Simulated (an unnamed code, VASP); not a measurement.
# BiPbIO2: VASP beside the unnamed code, part 3 of 3

Aim: how closely do two programs agree when they are given the same cell, functional and k mesh?

VASP 6.6.1 and the unnamed code.

So far. Step 2 (VASP: band structure, LDA): The run ends at a pressure of -5.62 GPa, with forces up to 0.59 eV/Å. Step 7 (VASP: band structure, r2SCAN): The run ends at a pressure of -2.10 GPa, with forces up to 0.47 eV/Å.

## 11. VASP: band structure, LDA, spin-orbit coupling (continued)

Level of this step: LDA, spin-orbit coupling; plane waves and PAW (Bi_d, Pb_d, I, O) (VASP).

Numbers of over 12 decimals in the logs are rounded to 6 here.

OUTCAR, selected parts (step 11):

```text
  Total       -4.1568899     -4.1568899     -3.3724216      0.0000000      0.0000000     -0.0000000
  in kB      -57.8215434    -57.8215434    -46.9097391      0.0000000      0.0000000     -0.0000000
  external PRESSURE =     -54.1842753 kB  Pullay stress =       0.0000000 kB

 POSITION                                       TOTAL-FORCE (eV/Angst)
 -----------------------------------------------------------------------------------
      0.00000      0.00000      4.64010         0.000000      0.000000     -0.446993
      0.00000      0.00000      9.15697        -0.000000     -0.000000      0.563209
      0.00000      0.00000     13.79091        -0.000000     -0.000000     -0.081390
      2.03673     -0.00000      3.56010        -0.000000     -0.000000     -0.017413
     -0.00000      2.03673      3.56010        -0.000000     -0.000000     -0.017413
 -----------------------------------------------------------------------------------
    total drift:                               -0.000001     -0.000001     -0.000354

  FREE ENERGIE OF THE ION-ELECTRON SYSTEM (eV)
  ---------------------------------------------------
  free  energy   TOTEN  =       -28.7647245244 eV

  energy  without entropy=      -28.7647245244  energy(sigma->0) =      -28.76472452

 magnetization (x)
# of ion       s       p       d       tot
------------------------------------------
    1       -0.000   0.000   0.000  -0.000
    2        0.000   0.000   0.000   0.000
    3        0.000   0.000   0.000   0.000
    4       -0.000   0.000   0.000   0.000
    5        0.000   0.000   0.000   0.000
--------------------------------------------------
tot          0.000   0.000   0.000   0.000

 magnetization (y)
# of ion       s       p       d       tot
------------------------------------------
    1        0.000   0.000   0.000   0.000
    2       -0.000   0.000   0.000  -0.000
    3        0.000  -0.000   0.000  -0.000
    4       -0.000  -0.000   0.000  -0.000
    5        0.000  -0.000   0.000  -0.000
--------------------------------------------------
tot         -0.000  -0.000   0.000  -0.000

 magnetization (z)
# of ion       s       p       d       tot
------------------------------------------
    1        0.000   0.000   0.000   0.000
    2        0.000   0.000   0.000   0.000
    3        0.000   0.000   0.000   0.000
    4        0.000   0.000   0.000   0.000
    5       -0.000  -0.000   0.000  -0.000
--------------------------------------------------
tot          0.000   0.000   0.000   0.000

[... 1 part as in an earlier step ...]

[... 2 further parts left out ...]
[key lines of the parts left out:]
E-fermi :   4.7496
```

The run ends at a pressure of -5.42 GPa, with forces up to 0.56 eV/Å.

## 12. Comparison

What differs besides the data sets and the points named for the pairs above, as far as they apply: spin-orbit coupling enters by fully relativistic files in the unnamed code and inside the spheres in VASP; the data sets hold 58 valence electrons in the unnamed code (fully relativistic PAW (standard-fr) files) and 48 in VASP. Total energies have different zeros and are not compared.

The two programs side by side:

```csv
quantity,unnamed code,VASP,difference
pressure (GPa),-5.33,-5.42,+0.08
gap over the path points (eV),1.131,1.236,-0.105
```

Forces (eV/Å; atoms numbered as in POSCAR):

```csv
atom,"unnamed code x, y, z","VASP x, y, z"
Bi1,"0.000, 0.000, -0.482","0.000, 0.000, -0.447"
Pb2,"0.000, 0.000, 0.597","0.000, 0.000, 0.563"
I3,"0.000, 0.000, -0.077","0.000, 0.000, -0.081"
O4,"0.000, 0.000, -0.019","0.000, 0.000, -0.017"
O5,"0.000, 0.000, -0.019","0.000, 0.000, -0.017"
```

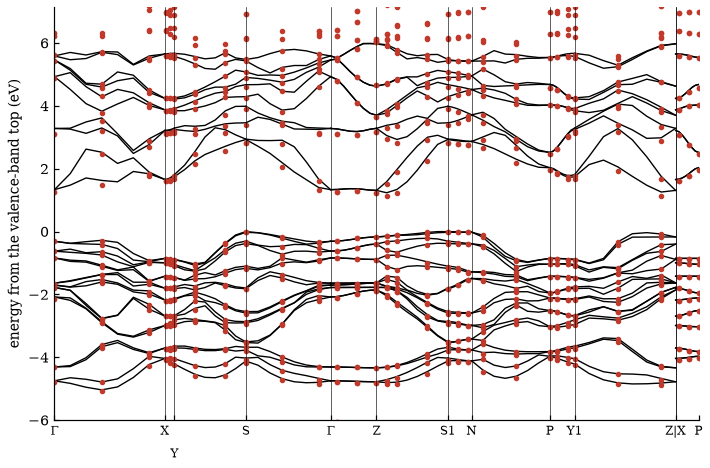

Bands from VASP (lines) and levels from the unnamed code (dots). Dots without a line are higher empty bands that the VASP plot leaves out.

Levels at points of the path, from each program's valence-band top (eV; 8 filled, then empty):

```csv
k (reciprocal lattice),unnamed code,VASP
0.000 0.000 0.000,-1.66 -1.66 -0.85 -0.85 -0.63 -0.63 -0.29 -0.29 1.26 1.26 3.12 3.12 4.89 4.89,-1.64 -1.64 -0.84 -0.84 -0.62 -0.62 -0.31 -0.31 1.33 1.33 3.28 3.28 4.93 4.93
0.000 0.000 0.214,-1.39 -1.39 -1.12 -1.08 -0.75 -0.65 -0.42 -0.29 1.50 2.46 3.19 3.53 3.78 4.30,-1.37 -1.36 -1.11 -1.07 -0.74 -0.64 -0.41 -0.28 1.63 2.52 3.30 3.62 3.83 4.29
0.000 0.000 0.429,-1.68 -1.62 -1.60 -1.58 -0.99 -0.99 -0.97 -0.92 1.77 1.83 2.70 2.88 3.97 4.06,-1.68 -1.61 -1.59 -1.57 -0.98 -0.97 -0.96 -0.92 1.84 1.89 2.77 2.95 4.01 4.10
-0.006 0.006 0.500,-1.80 -1.79 -1.44 -1.44 -0.99 -0.99 -0.88 -0.88 1.59 1.60 3.12 3.12 3.84 3.85,-1.80 -1.80 -1.42 -1.42 -1.00 -0.99 -0.85 -0.85 1.66 1.66 3.22 3.22 3.87 3.88
-0.025 0.025 0.500,-1.81 -1.78 -1.45 -1.45 -1.03 -1.01 -0.89 -0.89 1.62 1.66 3.12 3.15 3.83 3.87,-1.81 -1.78 -1.43 -1.43 -1.03 -1.01 -0.87 -0.86 1.68 1.72 3.22 3.25 3.86 3.89
-0.043 0.043 0.500,-1.81 -1.76 -1.48 -1.48 -1.09 -1.05 -0.92 -0.91 1.68 1.75 3.15 3.19 3.82 3.89,-1.81 -1.76 -1.46 -1.46 -1.09 -1.05 -0.89 -0.88 1.75 1.81 3.25 3.29 3.85 3.91
-0.108 0.108 0.435,-1.88 -1.75 -1.52 -1.39 -1.26 -1.24 -1.09 -1.04 2.14 2.47 3.12 3.27 3.90 4.13,-1.86 -1.73 -1.51 -1.39 -1.26 -1.24 -1.07 -1.03 2.25 2.54 3.19 3.35 3.93 4.16
-0.206 0.206 0.337,-1.75 -1.69 -1.34 -1.27 -0.65 -0.57 -0.39 -0.37 2.58 3.13 3.36 3.71 4.27 4.43,-1.72 -1.66 -1.32 -1.24 -0.64 -0.57 -0.38 -0.36 2.71 3.24 3.43 3.84 4.27 4.45
-0.272 0.272 0.272,-1.84 -1.81 -1.20 -1.12 -0.40 -0.32 -0.02 0.00 2.81 2.82 3.39 3.89 4.24 4.60,-1.82 -1.79 -1.17 -1.10 -0.38 -0.30 -0.02 0.00 2.93 2.94 3.46 3.99 4.29 4.67
-0.155 0.155 0.155,-1.50 -1.38 -1.02 -0.84 -0.75 -0.48 -0.20 -0.16 2.05 2.78 3.38 3.45 3.81 4.46,-1.48 -1.36 -1.00 -0.84 -0.72 -0.46 -0.21 -0.16 2.19 2.91 3.42 3.51 3.87 4.46
```

The forces differ by 13 meV/Å r.m.s., which is 6.8 % of the r.m.s. force of 0.19 eV/Å (both taken over all components). Among the levels compared (up to four filled and three empty ones at each point), filled levels agree within 29 meV and empty ones within 166 meV. The unnamed code's pressure holds a Pulay correction of 0.31 GPa; VASP's holds none.

## 13. Further runs

The difference is large enough to ask for its cause, so further runs change the set-up of one program at a time, as the table lists.

```csv
run,r.m.s. force difference (meV/Å)
as above,13
"cores kept as stored, as VASP does, whose cores stay as stored",12
```

The further unnamed-code run took 75 s on 2 threads of Arm Neoverse V2, shared host.

## 14. What came out

* r.m.s. force difference (band structure, LDA): 11 % of the r.m.s. force
* r.m.s. force difference (band structure, r2SCAN): 31 meV/Å
* r.m.s. force difference (band structure, LDA, spin-orbit coupling): 13 meV/Å
* difference in gap over the path points (band structure, LDA, spin-orbit coupling): -0.10 eV

What this shows: The r.m.s. force difference is 11 % of the r.m.s. force (band structure, LDA), beyond the 3 % picked in this series as the mark of a large difference. For band structure, LDA: no further run halves the r.m.s. force difference; only the unnamed code's side was varied. For band structure, r2SCAN: no further run halves the r.m.s. force difference; only the unnamed code's side was varied, and the unnamed code's runs with other potentials lie closer to each other than to VASP, which for this quantity points to VASP's side; this was not tested here. For band structure, LDA, spin-orbit coupling: no further run halves the r.m.s. force difference; only the unnamed code's side was varied. 13 further runs on this material are not shown. How closely two codes agree says nothing of how well the functional describes the real material.

[Lines on the potential files, build, host, timing and source positions are cut from VASP's logs without a mark.]

[Logs are printed without paths, hosts, clocks, repeated set-up lines and the standing remarks that a program may print on its own settings, such as how far it seeks lower states.]

[Hosts, paths, dates, database ids (printed as entryN), source tags and the programs' standing remarks are cut or masked in the printed files.]
